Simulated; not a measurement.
# HfO2 (P2_1/c): the host for defect calculations, part 2 of 2

Aim: the runs on the perfect crystal HfO2 (P2_1/c) that a defect calculation needs first.

Plane-wave PAW DFT, r2SCAN; relaxation of the host's cell and atoms; PAW set soft_1 (the session's first sound run).

So far. Step 3 (Dielectric tensors of the host): The principal values of the electronic dielectric tensor are 4.68, 5.06 and 5.09. The principal values of the static dielectric tensor are 15.30, 19.46 and 21.76.

## 4. Defect free supercell relaxed in its symmetry

This cell, the one that will hold the defects, is built from the relaxed host. Its coarser k-points can move the atoms a little, so it is relaxed from the symmetric sites, as the reference for the test of stability.

This step: plane-wave PAW DFT, r2SCAN; relaxation of the defect-free supercell in its symmetry; PAW set soft_1.

System of this step: HfO2 (P2_1/c). The cell holds 96 atoms: 32 Hf and 64 O. Cell: a = 10.229 Å, b = 10.363 Å, c = 10.593 Å, α = 90.0°, β = 99.5°, γ = 90.0°.

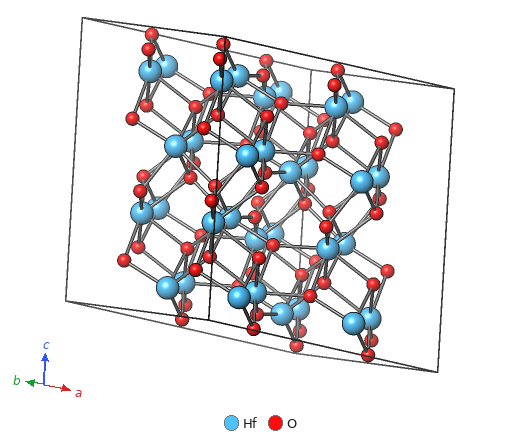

The cell of this step (hafnium blue, oxygen red).

pristine.symmetric/input.yaml

```yaml
crystal:
  lattice:
    - [10.2294504898, 0.0, 0.0087819208]
    - [0.0, 10.3626286749, 0.0]
    - [-1.7504376039, 0.0, 10.4476751421]
  atoms:
    - { symbol: Hf, position: [0.1380886692, 0.2290864202, 0.3541307092] }
    - { symbol: Hf, position: [0.3619113308, 0.4790864202, 0.3958692908] }
    - { symbol: Hf, position: [0.3619113308, 0.2709135798, 0.1458692908] }
    - { symbol: Hf, position: [0.1380886692, 0.0209135798, 0.1041307092] }
    - { symbol: O, position: [0.2239984862, 0.3711857871, 0.4892109611] }
    - { symbol: O, position: [0.2760015138, 0.1211857871, 0.2607890389] }
    - { symbol: O, position: [0.2760015138, 0.1288142129, 0.0107890389] }
    - { symbol: O, position: [0.2239984862, 0.3788142129, 0.2392109611] }
    - { symbol: O, position: [0.0349713344, 0.1667376796, 0.1721316082] }
    - { symbol: O, position: [0.4650286656, 0.4167376796, 0.0778683918] }
    - { symbol: O, position: [0.4650286656, 0.3332623204, 0.3278683918] }
    - { symbol: O, position: [0.0349713344, 0.0832623204, 0.4221316082] }
    - { symbol: Hf, position: [0.1380886692, 0.2290864202, 0.8541307092] }
    - { symbol: Hf, position: [0.3619113308, 0.4790864202, 0.8958692908] }
    - { symbol: Hf, position: [0.3619113308, 0.2709135798, 0.6458692908] }
    - { symbol: Hf, position: [0.1380886692, 0.0209135798, 0.6041307092] }
    - { symbol: O, position: [0.2239984862, 0.3711857871, 0.9892109611] }
    - { symbol: O, position: [0.2760015138, 0.1211857871, 0.7607890389] }
    - { symbol: O, position: [0.2760015138, 0.1288142129, 0.5107890389] }
    - { symbol: O, position: [0.2239984862, 0.3788142129, 0.7392109611] }
    - { symbol: O, position: [0.0349713344, 0.1667376796, 0.6721316081] }
    - { symbol: O, position: [0.4650286656, 0.4167376796, 0.5778683919] }
    - { symbol: O, position: [0.4650286656, 0.3332623204, 0.8278683919] }
    - { symbol: O, position: [0.0349713344, 0.0832623204, 0.9221316082] }
    - { symbol: Hf, position: [0.1380886692, 0.7290864202, 0.3541307092] }
    - { symbol: Hf, position: [0.3619113308, 0.9790864202, 0.3958692908] }
    - { symbol: Hf, position: [0.3619113308, 0.7709135798, 0.1458692908] }
    - { symbol: Hf, position: [0.1380886692, 0.5209135798, 0.1041307092] }
    - { symbol: O, position: [0.2239984862, 0.8711857871, 0.4892109611] }
    - { symbol: O, position: [0.2760015138, 0.6211857871, 0.2607890389] }
[... 60 atom lines left out ...]
    - { symbol: O, position: [0.7760015138, 0.6288142129, 0.5107890389] }
    - { symbol: O, position: [0.7239984862, 0.8788142129, 0.7392109611] }
    - { symbol: O, position: [0.5349713344, 0.6667376796, 0.6721316081] }
    - { symbol: O, position: [0.9650286656, 0.9167376796, 0.5778683919] }
    - { symbol: O, position: [0.9650286656, 0.8332623204, 0.8278683919] }
    - { symbol: O, position: [0.5349713344, 0.5832623204, 0.9221316082] }
basis:
  ecutwfc: 500
  xc_grid: 2
hamiltonian:
  xc: r2scan
  pseudopotentials: { kind: paw, paw: { folder: soft_1 } }
kpoints:
  mp_grid: { grid: [1, 1, 1] }
scf:
  occupations: { method: fermi_dirac, width: 0.01 }
  max_iter: 100
  lower_state_search: "off"
output:
  forces: true
relax:
  f_tol: 0.015
  max_steps: 60
  escape_saddle: false
checkpoint:
  write: "../pristine.symmetric.run"
  compress: false
  write_wavefunctions: false
  write_every: 100000
```

Run with:

```console
$ dft run input.yaml --threads 32 --pin off --max-ram 131891MiB --backend cuda --events-out ev --progress --plain --runs-dir out
```

Numbers of over 12 decimals in the logs are rounded to 6 here.

Log:

```text
[...]
device memory: the entry about to start is reckoned to put 5.0 GiB on a device that reports 182.5 GiB free
GPU FFT provider: cuFFT
GPU libraries: cuBLAS 13.8.1, cuFFT 12.4.0, cuSOLVER 12.3.2
GPU matrix products: emulated (plane waves: as basis.precision tells), large ones in fixed point in workspaces of 1.00 GiB
Crystal: 96 atoms, lattice volume = 1107.655 Å³
Basis set: ecut = 500 eV, 28081 PW (Γ), exchange–correlation on 150×160×160 points (8 copies of the dense FFT grid, shifted against one another)
Bands: 730, of which v1, the nominal top of the filled ones, is band 608 counted from 1 (607 counted from 0)
Symmetry: 32 space group operations
[...]
k-points: 1
[...]
GPU buffer pool allocated for 480000 grid points (all kernels)
GPU transforms: local potential: pruned to the plane-wave sphere, on 75×75×80; band sums: pruned to the plane-wave sphere, on 75×80×80
[...]
SCF iter   1: F=-540044.301247 eV  HF=-540078.109117 eV  |Δ(HF+E_count)|=         —  Δρ=8.88e-2  dr2=6.76e1  dr2_τ=5.20e0  Hψ=2195
[...]
SCF iter   3: F=-540065.360828 eV  HF=-540070.040970 eV  |Δ(HF+E_count)|=   4.96e-1  Δρ=2.25e-2  dr2=4.81e0  dr2_τ=5.22e-1  Hψ=1104
automatic band count: iteration 3 solves 705 bands in place of 730: the levels show a gap, and the empty bands left out lie too high to hold charge; the band table lists the bands solved (type scf.n_extra_bands for more)
SCF iter   4: F=-540068.796286 eV  HF=-540068.664134 eV  |Δ(HF+E_count)|=    1.38e0  Δρ=7.31e-3  dr2=4.29e-1  dr2_τ=2.91e-2  Hψ=1238
[...]
SCF iter  10: F=-540068.822313 eV  HF=-540068.822313 eV  |Δ(HF+E_count)|=   4.56e-6  Δρ=1.09e-5  dr2=1.10e-6  dr2_τ=1.75e-7  Hψ=2571
SCF 1 converged in 10 iterations: F = -540068.822313 eV  dr2 = 1.10e-6
[...]
relax step   1: F+E_penalty+E_count = -540068.82231293 eV  Δ(F+E_penalty+E_count) = +0.000e0 eV  max|allowed force component| = 9.155e-3 eV/Å  Δτ_max = 0.0000 Å  (10 SCF iters, dr2 threshold 5.63e-6 eV, accepted)
[...]
SCF iter   4: F=-540068.822313 eV  HF=-540068.822313 eV  |Δ(HF+E_count)|=   3.43e-8  Δρ=8.22e-7  dr2=1.20e-8  dr2_τ=4.45e-10  Hψ=2488
SCF 2 converged in 4 iterations: F = -540068.822313 eV  dr2 = 1.20e-8
relax step   2: F+E_penalty+E_count = -540068.82231305 eV  Δ(F+E_penalty+E_count) = -1.262e-7 eV  max|allowed force component| = 9.189e-3 eV/Å  Δτ_max = 0.0000 Å  (4 SCF iters, accepted)
[...]
SCF iter   2: F=-540068.822313 eV  HF=-540068.822313 eV  |Δ(HF+E_count)|=   1.98e-9  Δρ=7.02e-7  dr2=7.14e-9  dr2_τ=3.03e-10  Hψ=1917
SCF 3 converged in 2 iterations: F = -540068.822313 eV  dr2 = 7.14e-9
SCF converged after 2 iterations
Free energy (F): -540068.822313 eV
[...]
Internal energy: -540068.822313 eV  (E = F + TS)
E sigma→0 (E₀):  -540068.822313 eV
Fermi energy:    14.893559 eV
[...]
--- Forces (eV/Å), atoms counted from 1 ---
  atom   1  Hf    -0.00621753    -0.00919331    -0.00422727
  atom   2  Hf     0.00621753    -0.00919331     0.00422727
  atom   3  Hf     0.00621753     0.00919331     0.00422727
  atom   4  Hf    -0.00621753     0.00919331    -0.00422727
  atom   5  O     -0.00678845    -0.00238227    -0.00369237
  atom   6  O      0.00678845    -0.00238227     0.00369237
  [... 90 more lines of this table ...]
  max |Σ_I F_I| component: 4.68e-17 eV/Å
--- Relaxed structure (2 steps of the walk, 2 accepted, 0 SCFs on fresh bases) ---
  F+E_penalty+E_count = -540068.82231305 eV   max|allowed force component| = 9.189e-3 eV/Å
  atoms:
    - { symbol: Hf, position: [0.138089, 0.229086, 0.354131] }
    - { symbol: Hf, position: [0.3619113308, 0.4790864202, 0.395869] }
    - { symbol: Hf, position: [0.361911, 0.2709135798, 0.145869] }
    - { symbol: Hf, position: [0.138089, 0.0209135798, 0.104131] }
    - { symbol: O, position: [0.223998, 0.3711857871, 0.489211] }
    - { symbol: O, position: [0.276002, 0.1211857871, 0.260789] }
  [... 90 more lines of this table ...]
```

It took 2.6 s on 1 × NVIDIA GB200 with 32 threads of Arm Neoverse V2, shared host; peak memory 1.4 GiB.

No atom moved by 0.005 Å in the relaxation.

## 5. Defect free supercell relaxed from displaced atoms

This step: plane-wave PAW DFT, r2SCAN; relaxation of the defect-free supercell from random displacements, a test of the host's stability; PAW set soft_1.

pristine.rattled/input.yaml, as its differences from pristine.symmetric/input.yaml of step 4:

```diff
@@ -59,6 +59,6 @@
   f_tol: 0.015
-  max_steps: 60
-  escape_saddle: false
+  max_steps: 120
+  random_displacement: { amplitude: 0.06, seed: 3826 }
 checkpoint:
-  write: "../pristine.symmetric.run"
+  write: "../pristine.rattled.run"
   compress: false
```

Log:

```text
[...]
Crystal: 96 atoms, lattice volume = 1107.655 Å³
Basis set: ecut = 500 eV, 28081 PW (Γ), exchange–correlation on 150×160×160 points (8 copies of the dense FFT grid, shifted against one another)
Bands: 730, of which v1, the nominal top of the filled ones, is band 608 counted from 1 (607 counted from 0)
Symmetry: 1 space group operations
k-points: 1
[...]
SCF iter   1: F=-540041.139761 eV  HF=-540075.625526 eV  |Δ(HF+E_count)|=         —  Δρ=8.91e-2  dr2=6.85e1  dr2_τ=5.32e0  Hψ=2191
[...]
SCF iter   3: F=-540062.401802 eV  HF=-540067.216547 eV  |Δ(HF+E_count)|=   5.31e-1  Δρ=2.26e-2  dr2=4.87e0  dr2_τ=5.27e-1  Hψ=1104
[...]
SCF 1 converged in 11 iterations: F = -540065.963602 eV  dr2 = 8.53e-7
[...]
relax step   1: F+E_penalty+E_count = -540065.96360210 eV  Δ(F+E_penalty+E_count) = +0.000e0 eV  max|allowed force component| = 2.478e0 eV/Å  Δτ_max = 0.0000 Å  (11 SCF iters, dr2 threshold 5.63e-6 eV, accepted)
[...]
relax step   2: F+E_penalty+E_count = -540067.80015581 eV  Δ(F+E_penalty+E_count) = -1.837e0 eV  max|allowed force component| = 1.195e0 eV/Å  Δτ_max = 0.1260 Å  (7 SCF iters, dr2 threshold 1.00e-4 eV, accepted)
relax step   3: F+E_penalty+E_count = -540068.82068024 eV  Δ(F+E_penalty+E_count) = -1.021e0 eV  max|allowed force component| = 4.205e-2 eV/Å  Δτ_max = 0.0808 Å  (7 SCF iters, dr2 threshold 8.93e-5 eV, accepted)
relax step   4: F+E_penalty+E_count = -540068.82068316 eV  Δ(F+E_penalty+E_count) = -2.911e-6 eV  max|allowed force component| = 4.182e-2 eV/Å  Δτ_max = 0.0000 Å  (5 SCF iters, accepted)
[...]
SCF iter   2: F=-540068.816653 eV  HF=-540068.816774 eV  |Δ(HF+E_count)|=   4.17e-3  Δρ=3.15e-4  dr2=5.49e-4  dr2_τ=5.80e-5  Hψ=1408
[...]
SCF iter   7: F=-540068.822638 eV  HF=-540068.822638 eV  |Δ(HF+E_count)|=   1.02e-7  Δρ=3.24e-6  dr2=8.30e-8  dr2_τ=1.14e-8  Hψ=2548
SCF 5 converged in 7 iterations: F = -540068.822638 eV  dr2 = 8.30e-8
[...]
relax step   5: F+E_penalty+E_count = -540068.82263772 eV  Δ(F+E_penalty+E_count) = -1.955e-3 eV  max|allowed force component| = 2.642e-3 eV/Å  Δτ_max = 0.0066 Å  (7 SCF iters, accepted)
[...]
SCF iter   1: F=-540068.822638 eV  HF=-540068.822638 eV  |Δ(HF+E_count)|=         —  Δρ=3.24e-6  dr2=8.30e-8  dr2_τ=1.14e-8  Hψ=2856
[...]
SCF iter   2: F=-540068.822638 eV  HF=-540068.822638 eV  |Δ(HF+E_count)|=  4.66e-10  Δρ=1.36e-6  dr2=1.93e-8  dr2_τ=1.83e-9  Hψ=2360
SCF 6 converged in 2 iterations: F = -540068.822638 eV  dr2 = 1.93e-8
[...]
SCF converged after 2 iterations
Free energy (F): -540068.822638 eV
[...]
Internal energy: -540068.822638 eV  (E = F + TS)
E sigma→0 (E₀):  -540068.822638 eV
Fermi energy:    14.891229 eV
[...]
--- Forces (eV/Å), atoms counted from 1 ---
  atom   1  Hf     0.00093344    -0.00126333    -0.00092831
  atom   2  Hf     0.00008131    -0.00256381    -0.00009032
  atom   3  Hf    -0.00072463     0.00142980     0.00024473
  atom   4  Hf    -0.00013900     0.00168212    -0.00035707
  atom   5  O      0.00029507     0.00002836    -0.00111244
  atom   6  O      0.00049029    -0.00025306    -0.00062639
  [... 90 more lines of this table ...]
  max |Σ_I F_I| component: 4.13e-3 eV/Å
--- Relaxed structure (5 steps of the walk, 5 accepted, 0 SCFs on fresh bases) ---
  F+E_penalty+E_count = -540068.82263772 eV   max|allowed force component| = 2.642e-3 eV/Å
  atoms:
    - { symbol: Hf, position: [0.138742, 0.228868, 0.354521] }
    - { symbol: Hf, position: [0.362574, 0.478873, 0.396278] }
    - { symbol: Hf, position: [0.362578, 0.270844, 0.146283] }
    - { symbol: Hf, position: [0.138752, 0.020841, 0.104522] }
    - { symbol: O, position: [0.224575, 0.371025, 0.489566] }
    - { symbol: O, position: [0.276738, 0.121027, 0.261244] }
  [... 90 more lines of this table ...]
```

It took 5.3 s on 1 × NVIDIA GB200 with 32 threads; peak memory 1.4 GiB; 16 s of CPU time.

Step by step:

```
step  energy less that of the first step (eV)  largest force component (eV/Å)
   1                                   0.0000                          2.4782
   2                                  -1.8366                          1.1954
   3                                  -2.8571                          0.0420
   4                                  -2.8571                          0.0418
   5                                  -2.8590                          0.0026
```

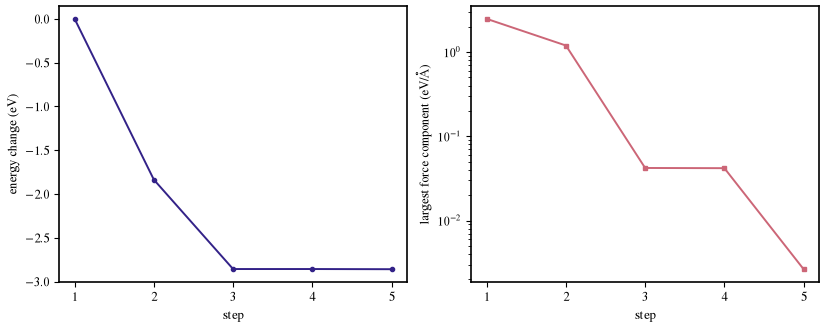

Energy and largest force along the relaxation.

The relaxation ends 30 meV an atom lower than the displaced start, with a largest force component of 0.0026 eV/Å.

## 6. Host on a dense mesh

This step: plane-wave PAW DFT, r2SCAN; single point of the defect-free host, a test of the k-point sampling; PAW set soft_1.

System of this step: HfO2 (P2_1/c). The structure is monoclinic, space group P2_1/c (No. 14). The conventional cell has a = 5.115 Å, b = 5.181 Å, c = 5.297 Å, α = 90.00°, β = 99.46°, γ = 90.00°. Hf has 7 O at 2.04 to 2.25 Å nearest. O has 4 Hf at 2.14 to 2.25 Å nearest. O has 3 Hf at 2.04 to 2.14 Å nearest. Farther neighbours and most contacts between anions are not listed.

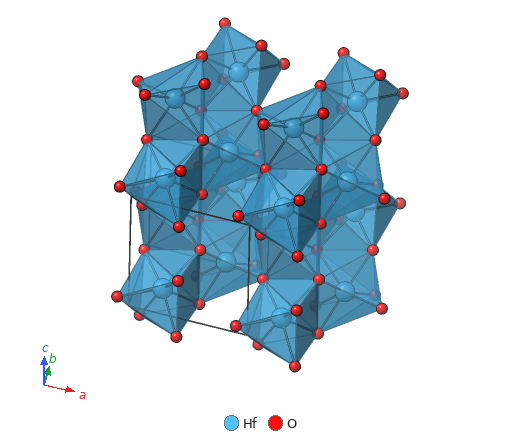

The cell of this step (hafnium blue, oxygen red). 2×1×2 cells are drawn. Some periodic images of atoms are drawn too.

dense/input.yaml

```yaml
crystal:
  lattice:
    - [5.1147252449, 0.0, 0.0043909604]
    - [0.0, 5.1813143374, 0.0]
    - [-0.8752188019, 0.0, 5.2238375711]
  atoms:
    - { symbol: Hf, position: [0.2761773384, 0.4581728403, 0.7082614185] }
    - { symbol: Hf, position: [0.7238226616, 0.9581728403, 0.7917385815] }
    - { symbol: Hf, position: [0.7238226616, 0.5418271597, 0.2917385815] }
    - { symbol: Hf, position: [0.2761773384, 0.0418271597, 0.2082614185] }
    - { symbol: O, position: [0.4479969725, 0.7423715742, 0.9784219222] }
    - { symbol: O, position: [0.5520030275, 0.2423715742, 0.5215780778] }
    - { symbol: O, position: [0.5520030275, 0.2576284258, 0.0215780778] }
    - { symbol: O, position: [0.4479969725, 0.7576284258, 0.4784219222] }
    - { symbol: O, position: [0.0699426689, 0.3334753591, 0.3442632163] }
    - { symbol: O, position: [0.9300573311, 0.8334753591, 0.1557367837] }
    - { symbol: O, position: [0.9300573311, 0.6665246409, 0.6557367837] }
    - { symbol: O, position: [0.0699426689, 0.1665246409, 0.8442632163] }
basis:
  ecutwfc: 500
  xc_grid: 2
hamiltonian:
  xc: r2scan
  pseudopotentials: { kind: paw, paw: { folder: soft_1 } }
kpoints:
  mp_grid: { grid: [6, 6, 6] }
scf:
  occupations: { method: fermi_dirac, width: 0.01 }
  max_iter: 100
  lower_state_search: "off"
checkpoint:
  write: "../dense.run"
  compress: false
  write_wavefunctions: false
  write_every: 100000
```

Log:

```text
[...]
GPU FFT provider: cuFFT
GPU libraries: cuBLAS 13.8.1, cuFFT 12.4.0, cuSOLVER 12.3.2
[...]
Crystal: 12 atoms, lattice volume = 138.457 Å³
Basis set: ecut = 500 eV, 3535 PW (Γ), exchange–correlation on 80×80×80 points (8 copies of the dense FFT grid, shifted against one another)
Bands: 88, of which v1, the nominal top of the filled ones, is band 76 counted from 1 (75 counted from 0)
Symmetry: 4 space group operations
[...]
k-points: 80 of 216
[...]
GPU buffer pool allocated for 64000 grid points (all kernels)
GPU transforms: local potential and band sums: pruned to the plane-wave sphere, on 40×40×40
[...]
SCF iter   1: F=-67505.564801 eV  HF=-67509.801358 eV  |Δ(HF+E_count)|=         —  Δρ=8.88e-2  dr2=8.44e0  dr2_τ=6.45e-1  Hψ=22226
[...]
SCF iter  11: F=-67508.634752 eV  HF=-67508.634752 eV  |Δ(HF+E_count)|=   7.72e-8  Δρ=2.43e-6  dr2=7.70e-9  dr2_τ=2.64e-10  Hψ=14583
SCF 1 converged in 11 iterations: F = -67508.634752 eV  dr2 = 7.70e-9
[...]
SCF converged after 11 iterations
Free energy (F): -67508.634752 eV
[...]
Internal energy: -67508.634752 eV  (E = F + TS)
E sigma→0 (E₀):  -67508.634752 eV
Fermi energy:    14.892710 eV
[...]
```

Elapsed: 2.6 s, on 1 × NVIDIA GB200 with 32 threads; peak memory 1.1 GiB; 5.3 s of CPU time.

## 7. Defect free supercell at the zone centre

The supercell is run at the zone centre, to see how far that sampling misses the dense mesh.

System of this step: HfO2 (P2_1/c). The cell holds 96 atoms: 32 Hf and 64 O. Cell: a = 10.229 Å, b = 10.363 Å, c = 10.593 Å, α = 90.0°, β = 99.5°, γ = 90.0°.

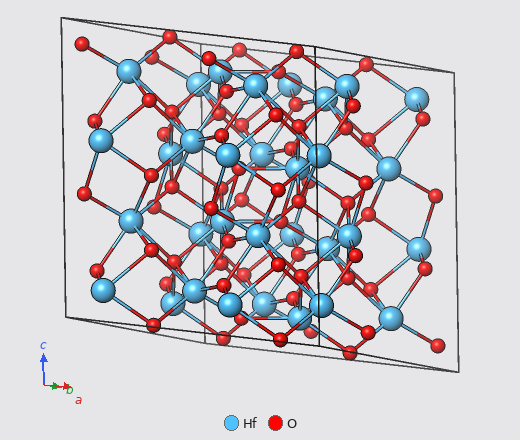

The cell of this step (hafnium blue, oxygen red).

pristine.sampling_gamma/input.yaml, as its differences from pristine.rattled/input.yaml of step 5:

```diff
@@ -55,10 +55,4 @@
   lower_state_search: "off"
-output:
-  forces: true
-relax:
-  f_tol: 0.015
-  max_steps: 120
-  random_displacement: { amplitude: 0.06, seed: 3826 }
 checkpoint:
-  write: "../pristine.rattled.run"
+  write: "../pristine.sampling_gamma.run"
   compress: false
```

Log:

```text
[...]
GPU FFT provider: cuFFT
GPU libraries: cuBLAS 13.8.1, cuFFT 12.4.0, cuSOLVER 12.3.2
[...]
Crystal: 96 atoms, lattice volume = 1107.655 Å³
Basis set: ecut = 500 eV, 28081 PW (Γ), exchange–correlation on 150×160×160 points (8 copies of the dense FFT grid, shifted against one another)
Bands: 704, of which v1, the nominal top of the filled ones, is band 608 counted from 1 (607 counted from 0)
Symmetry: 32 space group operations
[...]
k-points: 1
[...]
GPU buffer pool allocated for 480000 grid points (all kernels)
[...]
SCF iter   1: F=-540044.265292 eV  HF=-540078.108269 eV  |Δ(HF+E_count)|=         —  Δρ=8.88e-2  dr2=6.77e1  dr2_τ=5.19e0  Hψ=2149
[...]
SCF iter  11: F=-540068.822313 eV  HF=-540068.822313 eV  |Δ(HF+E_count)|=   4.76e-7  Δρ=3.24e-6  dr2=8.57e-8  dr2_τ=1.23e-8  Hψ=1801
SCF 1 converged in 11 iterations: F = -540068.822313 eV  dr2 = 8.57e-8
[...]
SCF converged after 11 iterations
Free energy (F): -540068.822313 eV
[...]
Internal energy: -540068.822313 eV  (E = F + TS)
E sigma→0 (E₀):  -540068.822313 eV
Fermi energy:    14.893552 eV
[...]
```

It took 1.9 s on 1 × NVIDIA GB200 with 32 threads; peak memory 1.4 GiB; 4.2 s of CPU time.

## 8. Summary of results

| Property | Result |
| --- | --- |
| primitive cell vectors, lengths | 5.115, 5.181, 5.297 Å |
| electronic dielectric constant | principal values (4.68, 5.06, 5.09) |
| static dielectric constant | principal values (15.30, 19.46, 21.76) |
| gap on the k-mesh of the response run (PBEsol) | 4.04 eV |
| supercell relaxed in its symmetry less the displaced and relaxed one | 0.000 eV |
| energy an atom at the zone centre alone less that on the dense mesh | 0.003 eV |

What this shows: Step 5: The energy fell by 2.859 eV from the randomly displaced start; the atoms end within 0.005 Å of the sites as typed, once the mean shift is taken out. The displaced cell ends within 0.01 eV of the symmetric one relaxed in its symmetry, so no lower structure shows in this supercell. The k-mesh can miss the band edges, so this gap is an upper bound at this level. All at zero temperature.

[Logs are printed without paths, hosts, clocks, repeated set-up lines and the standing remarks that a program may print on its own settings, such as how far it seeks lower states.]

[Hosts, paths, dates, database ids (printed as entryN), source tags and the programs' standing remarks are cut or masked in the printed files.]

[Runs of the host that timed out are not shown.]

[For some hosts the program warned that the k-mesh of the response run may be too coarse for force constants and the static dielectric constant; such warnings are not always shown.]
